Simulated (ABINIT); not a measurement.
# Bands of SrGaSiH along high-symmetry lines

SrGaSiH (space group P3m1, No. 156); a = 4.188 Å and c = 5.003 Å. The bands below were calculated in ABINIT with the LDA functional (a plane-wave cutoff of 1225 eV). Dots are the computed points. Zero is the top of the valence band.

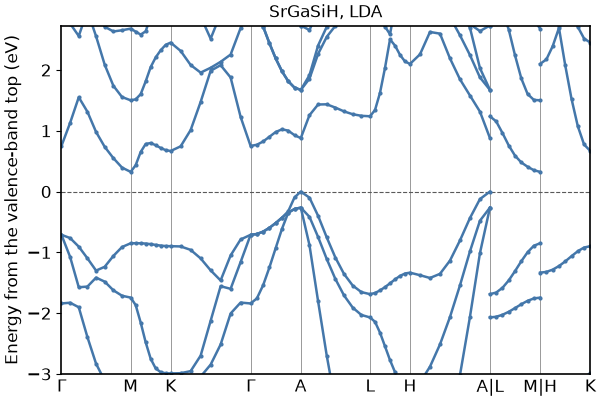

Along this path the valence-band top lies at A and the conduction-band bottom at M. That makes an indirect gap of 0.32 eV. Vertical transitions start at 0.88 eV, at A. LDA as a rule gives too small a gap, so the measured one is probably larger.

Wall times in the study that this comes from, which may hold more runs than are used here (ABINIT, LDA, SrGaSiH, 4 atoms, cutoff 45 Ha), all on 8 MPI ranks of Arm Neoverse V2, shared host:

| run | k-mesh | wall time |
| --- | --- | --- |
| SCF | 6×6×4 | 24 s |
| bands | – | 40 s |

Each time is that of one step. Some steps read the files of earlier runs, which need not all be listed here.
